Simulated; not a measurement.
# V_P (+3) in a 54-atom cell of BP (F-43m)

One charge state (+3) of a vacancy in BP (F-43m), run in a cell of 54 host atoms with 1 P taken out.

Method: plane-wave PAW DFT, r2SCAN; relaxation and single points of a defect supercell at fixed charge in a uniform background.

**1. Set-up**

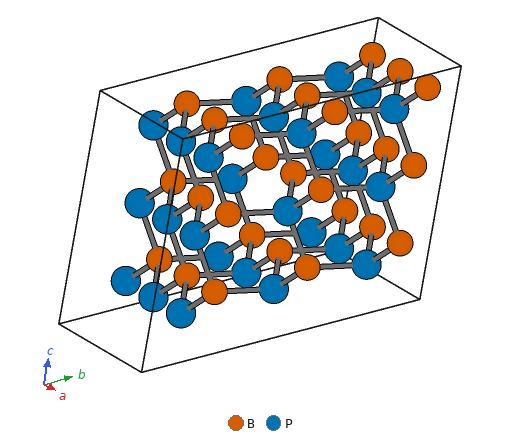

Start, viewed slightly off an axis; boron orange, phosphorus blue.

The cell holds 53 atoms: 27 B and 26 P. Cell: a = 9.912 Å, b = 9.912 Å, c = 9.912 Å, α = 60.0°, β = 60.0°, γ = 60.0°. It derives from BP (space group F-43m). Nearest the centre at fractional (0.250, 0.583, 0.583): B34 at 2.02 Å, B16 at 2.02 Å, B28 at 2.02 Å, B32 at 2.02 Å, P15 at 3.30 Å, P11 at 3.30 Å, P27 at 3.30 Å, P21 at 3.30 Å. The cell carries charge +3.

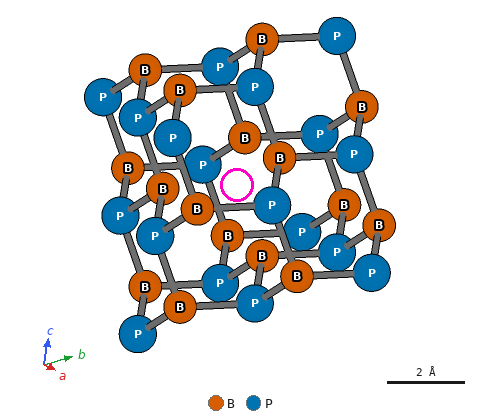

The atoms within 5 Å of the centre. A ring marks the centre wherever it is empty.

Known beforehand: the electronic dielectric constant, 9.31, and the static one, 9.42, computed on the host (DFPT, PBEsol, on the r2SCAN cell), and a cell off the functional's own equilibrium shifts the ionic part.

The relaxed host is scaled by +3.0 % along all axes; the dielectric constants are those of the unstrained host.

The cell's shortest repeat is 9.9 Å.

The run is spin-polarised, with the moment locked to 2 μB.

**2. Relaxing the atoms, r2SCAN**

Random displacements of about 0.05 Å break the site symmetry at the start, so that the relaxation can reach a distorted minimum if there is one. Forces are taken on a 2×2×2 shifted mesh. The cell holds 3 electrons fewer than the neutral one, with a uniform background that keeps it neutral on the whole. The moment is locked at 2 μB to get this spin state; other moments, where tried, are runs of their own.

qp3_M2.relax/input.yaml reads:

```yaml
crystal:
  lattice:
    - [0.0, 7.00869291, 7.00869291]
    - [7.00869291, 0.0, 7.00869291]
    - [7.00869291, 7.00869291, 0.0]
  atoms:
    - { symbol: B, position: [0.0, 0.0, 0.0] }
    - { symbol: P, position: [0.25, 0.25, 0.25] }
    - { symbol: B, position: [0.0, 0.0, 0.33333333] }
    - { symbol: P, position: [0.25, 0.25, 0.58333333] }
    - { symbol: B, position: [0.0, 0.0, 0.66666667] }
    - { symbol: P, position: [0.25, 0.25, 0.91666667] }
    - { symbol: B, position: [0.0, 0.33333333, 0.0] }
    - { symbol: P, position: [0.25, 0.58333333, 0.25] }
    - { symbol: B, position: [0.0, 0.33333333, 0.33333333] }
    - { symbol: B, position: [0.0, 0.33333333, 0.66666667] }
    - { symbol: P, position: [0.25, 0.58333333, 0.91666667] }
    - { symbol: B, position: [0.0, 0.66666667, 0.0] }
    - { symbol: P, position: [0.25, 0.91666667, 0.25] }
    - { symbol: B, position: [0.0, 0.66666667, 0.33333333] }
    - { symbol: P, position: [0.25, 0.91666667, 0.58333333] }
    - { symbol: B, position: [0.0, 0.66666667, 0.66666667] }
    - { symbol: P, position: [0.25, 0.91666667, 0.91666667] }
    - { symbol: B, position: [0.33333333, 0.0, 0.0] }
    - { symbol: P, position: [0.58333333, 0.25, 0.25] }
    - { symbol: B, position: [0.33333333, 0.0, 0.33333333] }
    - { symbol: P, position: [0.58333333, 0.25, 0.58333333] }
    - { symbol: B, position: [0.33333333, 0.0, 0.66666667] }
    - { symbol: P, position: [0.58333333, 0.25, 0.91666667] }
    - { symbol: B, position: [0.33333333, 0.33333333, 0.0] }
    - { symbol: P, position: [0.58333333, 0.58333333, 0.25] }
    - { symbol: B, position: [0.33333333, 0.33333333, 0.33333333] }
    - { symbol: P, position: [0.58333333, 0.58333333, 0.58333333] }
    - { symbol: B, position: [0.33333333, 0.33333333, 0.66666667] }
    - { symbol: P, position: [0.58333333, 0.58333333, 0.91666667] }
    - { symbol: B, position: [0.33333333, 0.66666667, 0.0] }
    - { symbol: P, position: [0.58333333, 0.91666667, 0.25] }
    - { symbol: B, position: [0.33333333, 0.66666667, 0.33333333] }
    - { symbol: P, position: [0.58333333, 0.91666667, 0.58333333] }
    - { symbol: B, position: [0.33333333, 0.66666667, 0.66666667] }
    - { symbol: P, position: [0.58333333, 0.91666667, 0.91666667] }
    - { symbol: B, position: [0.66666667, 0.0, 0.0] }
    - { symbol: P, position: [0.91666667, 0.25, 0.25] }
    - { symbol: B, position: [0.66666667, 0.0, 0.33333333] }
    - { symbol: P, position: [0.91666667, 0.25, 0.58333333] }
    - { symbol: B, position: [0.66666667, 0.0, 0.66666667] }
    - { symbol: P, position: [0.91666667, 0.25, 0.91666667] }
    - { symbol: B, position: [0.66666667, 0.33333333, 0.0] }
    - { symbol: P, position: [0.91666667, 0.58333333, 0.25] }
    - { symbol: B, position: [0.66666667, 0.33333333, 0.33333333] }
    - { symbol: P, position: [0.91666667, 0.58333333, 0.58333333] }
    - { symbol: B, position: [0.66666667, 0.33333333, 0.66666667] }
    - { symbol: P, position: [0.91666667, 0.58333333, 0.91666667] }
    - { symbol: B, position: [0.66666667, 0.66666667, 0.0] }
    - { symbol: P, position: [0.91666667, 0.91666667, 0.25] }
    - { symbol: B, position: [0.66666667, 0.66666667, 0.33333333] }
    - { symbol: P, position: [0.91666667, 0.91666667, 0.58333333] }
    - { symbol: B, position: [0.66666667, 0.66666667, 0.66666667] }
    - { symbol: P, position: [0.91666667, 0.91666667, 0.91666667] }
  host:
    repeats: [3, 3, 3]
    atoms:
      - { symbol: B, position: [0.0, 0.0, 0.0] }
      - { symbol: P, position: [0.75, 0.75, 0.75] }
total_charge: 3
basis:
  ecutwfc: 500
  xc_grid: 2
hamiltonian:
  xc: r2scan
  pseudopotentials: { kind: paw, paw: { folder: soft_1 } }
kpoints:
  mp_grid: { grid: [2, 2, 2], shift: [0.5, 0.5, 0.5] }
magnetization:
  spin_polarized: true
  initial_magnetization: 2
  spin_locking: { lock_magnetization: hard }
scf:
  occupations: { method: fixed }
  max_iter: 80
output:
  forces: true
  charged_corrections:
    epsilon: 9.31
    static_epsilon: 9.42
    defect_position: [0.25, 0.583333, 0.583333]
relax:
  f_tol: 0.02
  max_steps: 80
  random_displacement: { amplitude: 0.05, seed: 9833 }
checkpoint:
  write: "../qp3_M2.relax.run"
  compress: false
  write_wavefunctions: true
  write_every: 100000
```

Command:

```console
$ dft run input.yaml --threads 4 --pin off --max-ram 7536MiB --backend cpu --events-out ev --progress --plain --runs-dir out
```

Numbers of over 12 decimals in the logs are rounded to 6 here.

Output:

```text
[... repeated set-up lines and file paths are left out, and long positions are rounded to six places ...]
Warning: This run holds its total moment fixed (magnetization.spin_locking.lock_magnetization: hard) and mixes its density by anderson or broyden (scf.mixing.algorithm, typed or taken by auto). [...]
Engine: dft, aarch64-unknown-linux-gnu
Pseudopotentials: kind: paw
Pseudopotential: B, paw, valence charge 3, recommended cutoff 500 eV (meta_gga), soft_1/B.paw
Pseudopotential: P, paw, valence charge 5, recommended cutoff 500 eV (meta_gga), soft_1/P.paw
Functional definition: r2SCAN
  parameter k0 = 0.174
  parameter k1 = 0.065
  parameter a1 = 4.9479
  exchange = r2scan_x(k0 = k0, k1 = k1, a1 = a1)
  correlation = r2scan_c
Crystal: 53 atoms, lattice volume = 688.559 Å³
Basis set: ecut = 500 eV, 17477 PW (Γ), exchange–correlation on 150×150×150 points (8 copies of the dense FFT grid, shifted against one another)
Bands: 158, of which v1, the nominal top of the filled ones, is band 104 counted from 1 (103 counted from 0)
Symmetry: 1 space group operations
k-points: 4 of 8 (time reversal used)
Non-local potential: B, projectors of the file, l = 0: 2, l = 1: 2, l = 2: 1
Non-local potential: P, projectors of the file, l = 0: 2, l = 1: 2, l = 2: 1
PAW form: soft (Blöchl's): semilocal exchange-correlation on the pseudo side does not see the compensation charge
PAW frozen core: B, regenerated for the run's functional (the file was generated under x = pbe(κ = 0.804, μ = 0.219515), c = pbe(β = 0.066725))
PAW frozen core: P, regenerated for the run's functional (the file was generated under x = pbe(κ = 0.804, μ = 0.219515), c = pbe(β = 0.066725))
PAW one-centre angular grid: B, 302 points (default); XC on 223 of its mesh's 2233 points in the sphere
PAW one-centre angular grid: P, 302 points (default); XC on 160 Gauss nodes
Initial density: superposition of atomic densities (chi_scale 0.1, normalization cell)
Starting moments: Σ|m| = 2 μB on 53 of 53 sites
Initial wavefunctions: pseudopotential atomic-orbital guess
Functional: x = r2scan, c = r2scan; τ floored in thin density (d = 2e-4 eV/Å³)
SCF iter   1: F=—  HF=-24011.410416 eV  |F-HF|=—  |Δ(HF+E_count)|=         —  Δρ=3.64e-2 (↑3.64e-2 ↓3.60e-2)  dr2=4.07e1  dr2_τ=9.56e-1  dr2_m=2.11e-2  M=2.000 μB ∫|m|=2.001 μB  β_m=1.20  ethr=3.10e-3  ⟨swp⟩=5.0  Hψ=4633  notcnv=0  defer=394
preconditioner: auto → Resta (q_TF=auto, 2.235 Å⁻¹)  ε∞=4.5  [insulator: Δε(μ)=0.174 eV  Ē_g=10.935 eV  n_scr=136 (ndim 8)  ℏωp=20.4 eV  f_vac=0.000  ε∞_Penn≈4.5]
spin=Collinear: Resta preconditioning applied to the charge; magnetization (m = ρ↑ − ρ↓) channel mixes plain (no charge-response kernel on spin).
SCF iter   2: F=—  HF=-24006.054258 eV  |F-HF|=—  |Δ(HF+E_count)|=    5.36e0  Δρ=2.54e-2 (↑2.54e-2 ↓2.52e-2)  dr2=1.83e1  dr2_τ=3.54e-2  dr2_m=5.19e-4  M=2.000 μB ∫|m|=2.055 μB  β_m=1.20  ethr=3.10e-3  ⟨swp⟩=2.6  Hψ=1954  notcnv=0  defer=413  κ⁻¹=1.0e0(r=1)
SCF iter   3: F=—  HF=-24003.874063 eV  |F-HF|=—  |Δ(HF+E_count)|=    2.18e0  Δρ=9.18e-3 (↑9.18e-3 ↓9.10e-3)  dr2=2.24e0  dr2_τ=6.91e-3  dr2_m=3.75e-3  M=2.000 μB ∫|m|=2.090 μB  β_m=1.20  ethr=3.10e-3  ⟨swp⟩=2.6  Hψ=1775  notcnv=0  defer=413  κ⁻¹=5.3e-2(r=2)
SCF iter   4: F=—  HF=-24003.858670 eV  |F-HF|=—  |Δ(HF+E_count)|=   1.54e-2  Δρ=5.06e-3 (↑5.04e-3 ↓5.06e-3)  dr2=8.83e-1  dr2_τ=1.98e-3  dr2_m=8.75e-4  M=2.000 μB ∫|m|=2.062 μB  β_m=1.20  ethr=1.08e-3  ⟨swp⟩=2.0  Hψ=1065  notcnv=0  defer=412  κ⁻¹=1.0e-2(r=3)
SCF iter   5: F=—  HF=-24003.827699 eV  |F-HF|=—  |Δ(HF+E_count)|=   3.10e-2  Δρ=1.52e-3 (↑1.38e-3 ↓1.52e-3)  dr2=8.79e-2  dr2_τ=5.74e-4  dr2_m=3.13e-3  M=2.000 μB ∫|m|=2.055 μB  β_m=1.20  ethr=4.25e-4  ⟨swp⟩=3.0  Hψ=1717  notcnv=0  defer=415  κ⁻¹=1.2e-3(r=4)
SCF iter   6: F=—  HF=-24003.840330 eV  |F-HF|=—  |Δ(HF+E_count)|=   1.26e-2  Δρ=9.97e-4 (↑9.80e-4 ↓9.97e-4)  dr2=3.34e-2  dr2_τ=1.32e-4  dr2_m=2.44e-4  M=2.000 μB ∫|m|=2.048 μB  β_m=1.20  ethr=4.23e-5  ⟨swp⟩=2.5  Hψ=1667  notcnv=0  defer=416  κ⁻¹=3.8e-4(r=5)
SCF iter   7: F=—  HF=-24003.845465 eV  |F-HF|=—  |Δ(HF+E_count)|=   5.14e-3  Δρ=4.15e-4 (↑3.83e-4 ↓4.15e-4)  dr2=2.52e-3  dr2_τ=5.69e-5  dr2_m=4.08e-5  M=2.000 μB ∫|m|=2.045 μB  β_m=1.20  ethr=1.61e-5  ⟨swp⟩=3.2  Hψ=1620  notcnv=0  defer=416  κ⁻¹=5.0e-5(r=6)
SCF iter   8: F=—  HF=-24003.846547 eV  |F-HF|=—  |Δ(HF+E_count)|=   1.08e-3  Δρ=2.34e-4 (↑2.20e-4 ↓2.34e-4)  dr2=1.04e-3  dr2_τ=1.24e-5  dr2_m=1.98e-5  M=2.000 μB ∫|m|=2.046 μB  β_m=1.20  ethr=1.21e-6  ⟨swp⟩=2.6  Hψ=2038  notcnv=0  defer=416  κ⁻¹=1.4e-5(r=7)
SCF iter   9: F=—  HF=-24003.847121 eV  |F-HF|=—  |Δ(HF+E_count)|=   5.74e-4  Δρ=6.86e-5 (↑6.30e-5 ↓6.86e-5)  dr2=3.47e-4  dr2_τ=1.05e-6  dr2_m=3.44e-6  M=2.000 μB ∫|m|=2.046 μB  β_m=1.20  ethr=5.01e-7  ⟨swp⟩=3.0  Hψ=1601  notcnv=0  defer=416  κ⁻¹=2.2e-6(r=8)
SCF iter  10: F=—  HF=-24003.847123 eV  |F-HF|=—  |Δ(HF+E_count)|=   2.27e-6  Δρ=2.40e-5 (↑2.40e-5 ↓1.96e-5)  dr2=1.74e-5  dr2_τ=1.64e-7  dr2_m=3.01e-7  M=2.000 μB ∫|m|=2.046 μB  β_m=1.20  ethr=1.67e-7  ⟨swp⟩=2.2  Hψ=1429  notcnv=0  defer=416  κ⁻¹=1.0e-6(r=8)
SCF iter  11: F=—  HF=-24003.847124 eV  |F-HF|=—  |Δ(HF+E_count)|=   6.24e-7  Δρ=1.42e-5 (↑1.42e-5 ↓1.40e-5)  dr2=5.57e-6  dr2_τ=4.93e-8  dr2_m=3.73e-8  M=2.000 μB ∫|m|=2.046 μB  β_m=1.20  ethr=4.81e-9  ⟨swp⟩=4.9  Hψ=3489  notcnv=0  κ⁻¹=1.1e-6(r=8)
SCF iter  12: F=—  HF=-24003.847124 eV  |F-HF|=—  |Δ(HF+E_count)|=   3.62e-7  Δρ=5.66e-6 (↑5.45e-6 ↓5.66e-6)  dr2=6.88e-7  dr2_τ=7.94e-9  dr2_m=3.20e-8  M=2.000 μB ∫|m|=2.046 μB  β_m=1.20  ethr=2.68e-9  ⟨swp⟩=4.0  Hψ=3050  notcnv=0  κ⁻¹=4.8e-7(r=8)
SCF iter  13: F=-24003.847125 eV  HF=-24003.847125 eV  |F-HF|=6.70e-8  |Δ(HF+E_count)|=   3.20e-7  Δρ=3.20e-6 (↑2.67e-6 ↓3.20e-6)  dr2=2.90e-7  dr2_τ=1.46e-9  dr2_m=9.98e-9  M=2.000 μB ∫|m|=2.046 μB  ethr=3.31e-10  ⟨swp⟩=3.0  Hψ=2237  notcnv=0
SCF 1 converged in 13 iterations: F = -24003.847125 eV  dr2 = 2.90e-7
  greatest PAW one-centre occupation: 0.761 electrons in one spin orbital (limit 2), on the P atom at site 18 (counted from 0), in its partial waves of l = 0
relax step   1: F+E_penalty+E_count = -24003.84712480 eV  Δ(F+E_penalty+E_count) = +0.000e0 eV  max|allowed force component| = 1.674e0 eV/Å  Δτ_max = 0.0000 Å  (13 SCF iters, dr2 threshold 1.00e-5 eV, accepted)
[... the SCF cycles and remarks between the steps are left out from here to the last step ...]
relax step   2: F+E_penalty+E_count = -24005.83649367 eV  Δ(F+E_penalty+E_count) = -1.989e0 eV  max|allowed force component| = 1.056e0 eV/Å  Δτ_max = 0.1959 Å  (8 SCF iters, dr2 threshold 1.00e-4 eV, accepted)
relax step   3: F+E_penalty+E_count = -24006.63775755 eV  Δ(F+E_penalty+E_count) = -8.013e-1 eV  max|allowed force component| = 2.661e-1 eV/Å  Δτ_max = 0.1940 Å  (12 SCF iters, dr2 threshold 6.97e-5 eV, accepted)
relax step   4: F+E_penalty+E_count = -24006.66522655 eV  Δ(F+E_penalty+E_count) = -2.747e-2 eV  max|allowed force component| = 1.275e-1 eV/Å  Δτ_max = 0.0329 Å  (8 SCF iters, dr2 threshold 4.49e-6 eV, accepted)
relax step   5: F+E_penalty+E_count = -24006.67398921 eV  Δ(F+E_penalty+E_count) = -8.763e-3 eV  max|allowed force component| = 1.914e-2 eV/Å  Δτ_max = 0.0054 Å  (7 SCF iters, dr2 threshold 1.03e-6 eV, accepted)
iter 1 solved again at ethr=4.33e-11 eV; its pass at ethr=3.10e-3 eV (dr2=9.00e-8 eV) is discarded
SCF iter   1: F=—  HF=-24006.673989 eV  |F-HF|=—  |Δ(HF+E_count)|=         —  Δρ=1.73e-6 (↑1.73e-6 ↓1.60e-6)  dr2=8.99e-8  dr2_τ=3.30e-10  dr2_m=1.54e-9  M=2.000 μB ∫|m|=2.159 μB  β_m=1.20  ethr=4.33e-11  ⟨swp⟩=1.0  Hψ=2984  notcnv=0  defer=415
SCF iter   2: F=-24006.673989 eV  HF=-24006.673989 eV  |F-HF|=1.07e-8  |Δ(HF+E_count)|=   1.42e-8  Δρ=1.23e-6 (↑1.23e-6 ↓1.20e-6)  dr2=4.68e-8  dr2_τ=1.17e-10  dr2_m=2.13e-10  M=2.000 μB ∫|m|=2.159 μB  ethr=4.32e-11  ⟨swp⟩=2.0  Hψ=3218  notcnv=0
SCF 6 converged in 2 iterations: F = -24006.673989 eV  dr2 = 4.68e-8
relax step   6: F+E_penalty+E_count = -24006.67398923 eV  Δ(F+E_penalty+E_count) = -1.891e-8 eV  max|allowed force component| = 1.915e-2 eV/Å  Δτ_max = 0.0000 Å  (2 SCF iters, accepted)
NSCF: frozen V_eff on 4 k-points
the band table was solved once a step of the walk had ended and its energy, with any forces and stress, was formed, with the checks that follow a solve (8135 applications of the Hamiltonian). They found nothing against the state; [...]
iter 1 solved again at ethr=2.25e-11 eV; its pass at ethr=3.10e-3 eV (dr2=4.67e-8 eV) is discarded
SCF iter   1: F=—  HF=-24006.673989 eV  |F-HF|=—  |Δ(HF+E_count)|=         —  Δρ=1.23e-6 (↑1.23e-6 ↓1.20e-6)  dr2=4.67e-8  dr2_τ=1.17e-10  dr2_m=2.15e-10  M=2.000 μB ∫|m|=2.159 μB  β_m=1.20  ethr=2.25e-11  ⟨swp⟩=1.0  Hψ=3520  notcnv=0
SCF iter   2: F=-24006.673989 eV  HF=-24006.673989 eV  |F-HF|=9.28e-9  |Δ(HF+E_count)|=   8.32e-9  Δρ=9.29e-7 (↑9.29e-7 ↓9.24e-7)  dr2=2.60e-8  dr2_τ=6.13e-11  dr2_m=4.45e-11  M=2.000 μB ∫|m|=2.159 μB  ethr=2.24e-11  ⟨swp⟩=2.0  Hψ=2738  notcnv=0
SCF 7 converged in 2 iterations: F = -24006.673989 eV  dr2 = 2.60e-8
NSCF: frozen V_eff on 4 k-points
the band table was solved once a step of the walk had ended and its energy, with any forces and stress, was formed, with the checks that follow a solve (4942 applications of the Hamiltonian). They found nothing against the state; [...]
SCF converged after 2 iterations
Stability not checked: this state was not tested for a lower state beside it, because the mixer in use, unlike msr1, does not test its closes by its own steps (another_mixer; see scf.mixing.algorithm and scf.lower_state_search)
Magnetization: 2.0000 μB (105.0000 up, 103.0000 down)
Absolute magnetization: 2.1621 μB (∫|ρ↑−ρ↓|, with the PAW one-centre terms)
Spin contamination: 0.0221 ħ² per cell (⟨S²⟩ above its minimum at these occupations)
Per-site moments (μB) at R_I (Å): [(0.015223, 0.828113), (0.00747528, 0.832385), (0.014360, 0.825495), [... 50 left out ...]
Free energy (F): -24006.673989 eV
Harris-Foulkes:  -24006.673989 eV  (|F-HF|=9.28e-9)
Internal energy: -24006.673989 eV  (E = F + TS)
E sigma→0 (E₀):  -24006.673989 eV
Fermi energy:    7.400266 (↑ 7.493901, ↓ 7.306630) eV
--- Per-component energies (eV) ---
  E_band       = 240.459747
  E_kinetic    = 3014.529558
  E_local      = -2121.800872  (includes V_loc(G=0)·N_el)
  E_nonlocal   = 1008.078503
  E_hartree    = 622.700481
  E_xc         = -2596.084985
  E_vxc        = -2770.392471  (∫ρ·V_xc dr)
  E_paw        = -16858.402533  (= ΣΔE_a)
  E_vpaw       = -261.535302  (= ΣTr[D̂ρ^β])
  E_aug_tail   = 0.000005  (compensation charges beyond the density's cutoff)
  E_vtau       = 126.180095  (kinetic-family band-sum trace: ∫τ·v_τ [+ j·A + Jᵃ·Aᵃ] dr)
  E_ewald      = -7072.834308
  E_core_change = -2.859838  (= ΣΔE_core)
  E_smearing   = -0.000000  (= −TS)
  E_closure    = 0.000000  (closes the sum)
  E_deformation_potential = 43.543605  (in the stress; not in F)
  Σ components = -24006.673989   (vs F -24006.673989, Δ=0.00e0)
--- Forces (eV/Å), atoms counted from 1 ---
  atom   1  B      0.00696208     0.00504595    -0.00936263
  atom   2  P      0.00845309     0.00675368     0.01311930
  [... 5 atoms left out ...]
  atom   8  P     -0.00653345    -0.00535256     0.00216931
  [... 4 atoms left out ...]
  atom  13  P     -0.01040435     0.00066198    -0.00291703
  [... 1 atom left out ...]
  atom  15  P      0.00820973     0.00860737    -0.00153154
  atom  16  B     -0.00648008    -0.01598576     0.00575579
  [... 8 atoms left out ...]
  atom  25  P      0.00171789    -0.00840604    -0.01036931
  [... 2 atoms left out ...]
  atom  28  B     -0.01128658    -0.00551591     0.00130260
  [... 3 atoms left out ...]
  atom  32  B     -0.01114674     0.01026710     0.00391873
  [... 1 atom left out ...]
  atom  34  B     -0.00490848     0.00626463    -0.00475926
  [... 10 atoms left out ...]
  atom  45  P     -0.00198222    -0.00236397     0.00216820
  [... 5 atoms left out ...]
  atom  51  P     -0.00815364     0.01276625    -0.00946516
  [... 2 atoms left out ...]
  max |Σ_I F_I| component: 5.48e-3 eV/Å
--- Charged-cell corrections in eV (Makov–Payne, q = +3.000 e, ε = 9.420) ---
  F (periodic)     = -24006.673989  (uncorrected; the corrections below are reported, never added to it)
  E_corr1          = +2.249949  (monopole, q²α_M/2εL)
  F Makov-Payne    = -24004.424040  (F + E_corr1; no measured alignment; for a localised charge, not one spread in a band: unchecked)
  no potential alignment in this run, which stands beside a crystal: run the host's input off dft write-host-input, and read the two finished runs by dft place-levels (neither reads a slab, a wire or a sheet, whose cell leaves a vacuum)
--- Band table (eV; the first three rows and the last of 8) ---
  k-point 0 ↑: bands = ["-7.6152", "-6.6893", "-6.1505", "-6.1499", [... 150 left out ...] "13.7851", "13.7909", "14.1393", "14.1441"]
  k-point 1 ↑: bands = ["-7.3074", "-6.9898", "-6.6614", "-6.4277", [... 150 left out ...] "13.7241", "13.8499", "13.8536", "13.9713"]
  [... further k-points left out ...]
--- Relaxed structure (6 steps of the walk, 6 accepted, 0 SCFs on fresh bases) ---
  F+E_penalty+E_count = -24006.67398923 eV   max|allowed force component| = 1.915e-2 eV/Å
  atoms:
    - { symbol: B, position: [0.000753, -0.001041, 0.000156] }
    - { symbol: P, position: [0.250914, 0.249031, 0.251275] }
    [... 5 atoms left out ...]
    - { symbol: P, position: [0.249738, 0.581313, 0.251302] }
    [... 4 atoms left out ...]
    - { symbol: P, position: [0.249946, 0.918290, 0.250870] }
    [... 1 atom left out ...]
    - { symbol: P, position: [0.249949, 0.917590, 0.583353] }
    - { symbol: B, position: [-0.046481, 0.681418, 0.683507] }
    [... 8 atoms left out ...]
    - { symbol: P, position: [0.586728, 0.581518, 0.250865] }
    [... 2 atoms left out ...]
    - { symbol: B, position: [0.349907, 0.285003, 0.683494] }
    [... 3 atoms left out ...]
    - { symbol: B, position: [0.349898, 0.681620, 0.286835] }
    [... 1 atom left out ...]
    - { symbol: B, position: [0.349186, 0.680761, 0.682498] }
    [... 10 atoms left out ...]
    - { symbol: P, position: [0.917652, 0.581411, 0.583442] }
    [... 5 atoms left out ...]
    - { symbol: P, position: [0.917605, 0.918218, 0.583302] }
    [... 2 atoms left out ...]
```

The job ended after 6.9 min (4 threads of Arm Neoverse V1, shared host; peak memory 3.7 GiB; 27 min of CPU time).

(Continued in part 2 of 2.)

[Logs are printed without paths, hosts, clocks, repeated set-up lines and the standing remarks that a program may print on its own settings, such as how far it seeks lower states.]

[Hosts, paths, dates, database ids (printed as entryN), source tags and the programs' standing remarks are cut or masked in the printed files.]

[A defect's name tells the site on which it was built; relaxed atoms can leave that site.]

[For some hosts the program warned that the k-mesh of the response run may be too coarse for force constants and the static dielectric constant; such warnings are not shown here.]
